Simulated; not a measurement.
# Reflectivity of Be₂C

Be₂C (space group Fm3̄m, No. 225); a = 4.330 Å. The response was computed with PBE, for independent particles, on a mesh of 10 × 10 × 10 k-points, with Gaussian lines of 0.25 eV full width. The curve follows from the dielectric function.

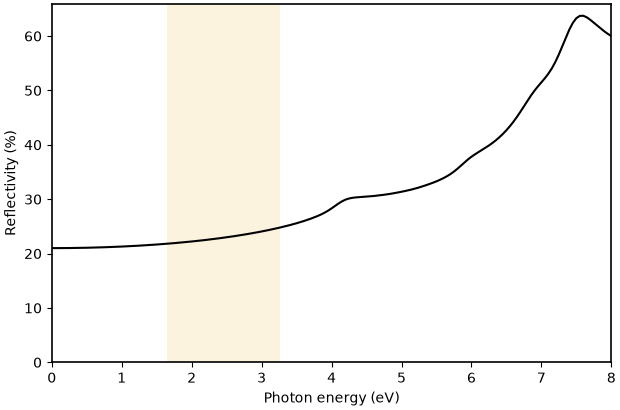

At normal incidence a surface in air reflects 22.2 % of light of 2.0 eV. In the range shown reflectivity peaks at 7.6 eV with 64 %. Visible light is shaded.

Small bumps, above all near the onset, can be left over from the k-mesh. Excitons, which would raise the index near the gap, are left out. Local fields are left out too. The smallest gap of all, 1.31 eV on the mesh, is indirect; the weak absorption that sets in there needs phonons and is missing here. Since PBE tends to underestimate gaps, a measured index is probably lower.

Measured cost: 2.5 s on 4 threads of Arm Neoverse V2, shared host (SCF and optical response, PBE, Be2C, 3 atoms, k-mesh 9×9×9, cutoff 420 eV, dense mesh 10×10×10).
